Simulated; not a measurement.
CH5Ge (charge −1): single-point calculation

- system: CH5Ge, charge −1, SMILES [CH2-][GeH3]
- method: RHF-CCSD(T), frozen core/def2-TZVPPD

The geometry is a minimum found at another level. The geometry comes from this level: PBE0-D4/def2-TZVPD.

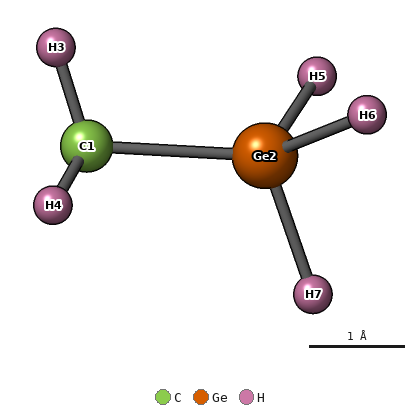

*The structure (ball-and-stick view, seen at a tilt; atoms are numbered from 1 in the order of the input). Sticks mark near contacts.*

Bond lengths as drawn: C–Ge 1.89 Å, C–H 1.10 Å and Ge–H 1.57 to 1.61 Å.

**Input**
```yaml
crystal:
  periodic: [false, false, false]
  atoms:
    - {symbol: C, position_ang: [-0.132938, -1.265337, -0.136193]}
    - {symbol: Ge, position_ang: [0.147598, 0.598683, -0.081337]}
    - {symbol: H, position_ang: [-1.206366, -1.500162, -0.156437]}
    - {symbol: H, position_ang: [0.325384, -1.756947, 0.733325]}
    - {symbol: H, position_ang: [-0.447104, 1.339065, -1.333371]}
    - {symbol: H, position_ang: [-0.357430, 1.600541, 1.077381]}
    - {symbol: H, position_ang: [1.670866, 0.984167, -0.103379]}
basis:
  gaussian: {orbitals: "def2-TZVPPD.json"}
total_charge: -1
correlation: {method: ccsd_t}
```

Hardware: 2 threads of Arm Neoverse V1, 23 GiB of memory available, shared host.

Launched with:
```bash
dft run in.yaml --threads 2 --pin off --events-out ev --progress --plain --max-ram 4352MiB
```

**The program's output**
```
Functional definition: HF
  name "HF"
  cite "Fock, Z. Phys. 61, 126 (1930) doi:10.1007/BF01340294"
  parent pbe
  exchange = exact_x
  correlation = 0
1010 factors; integrals over basis functions are off by at most 8.1e-4 eV
mean field evaluation 1: about -57580.0253 eV, gradient 2.1e1 eV
mean field evaluation 2: about -57580.0787 eV, gradient 2.1e1 eV
mean field evaluation 4: about -57581.4908 eV, gradient 3.1e0 eV
mean field evaluation 8: about -57581.5284 eV, gradient 2.1e-1 eV
mean field evaluation 16: about -57581.1729 eV, gradient 1.2e1 eV
mean field -57581.52926604 eV, -2116.0821703647 hartree, gradient 3.0e-6 eV, S^2 0.000000; 0 other end points of the search recorded, 0 dependent functions left out
10 core orbitals not correlated: weight in the atoms' cores, before any rotation towards them, 1.000 or more for the frozen orbitals, at most 0.000 for the correlated occupied ones
reference -57581.52926604 eV, -2116.0821703647 hartree; 12, 12 occupied and 154, 154 virtual orbitals, 1010 factors
second order -12.83419070 eV of doubles, -0.00000000 eV of singles
cycle   1  -12.96788259 eV  change   -1.3e-1 eV  update   8.9e-2
cycle   2  -13.39980705 eV  change   -4.3e-1 eV  update   2.7e-2
cycle   3  -13.46002540 eV  change   -6.0e-2 eV  update   1.3e-2
cycle   4  -13.45507104 eV  change    5.0e-3 eV  update   3.4e-3
cycle   5  -13.45428396 eV  change    7.9e-4 eV  update   1.8e-3
cycle   6  -13.45422527 eV  change    5.9e-5 eV  update   6.4e-4
cycle   7  -13.45402076 eV  change    2.0e-4 eV  update   3.2e-4
cycle   8  -13.45407610 eV  change   -5.5e-5 eV  update   1.6e-4
cycle   9  -13.45410330 eV  change   -2.7e-5 eV  update   6.7e-5
cycle  10  -13.45408779 eV  change    1.6e-5 eV  update   2.7e-5
```

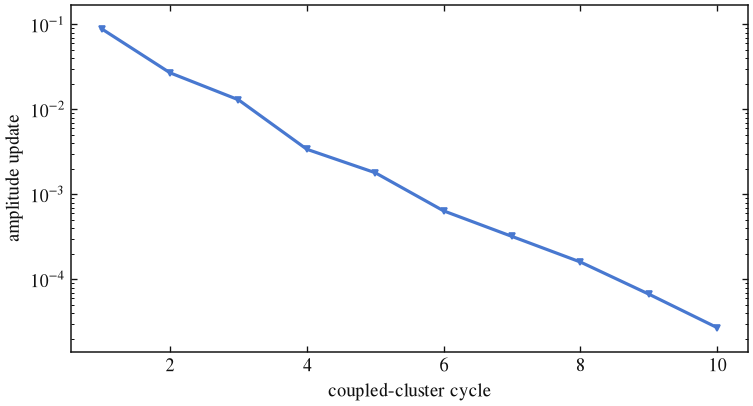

*Convergence of the coupled-cluster equations: amplitude update against the coupled-cluster cycle.*

The residual falls at every step.

```
perturbative correction -0.53938177 eV, -0.0198219145 hartree
Total energy: -57595.52273560 eV, -2116.5964208859 hartree
```

**Key numbers**

```tsv
quantity	value
outcome	converged
total energy	−57595.5227 eV
mean-field energy	−57581.5293 eV
CCSD correlation	−13.4541 eV
(T) correction	−0.5394 eV
T1 diagnostic	0.012
SCF solution under orbital rotations	stable
wall time	42 s (CPU time 82 s)
peak memory	1.6 GiB
```
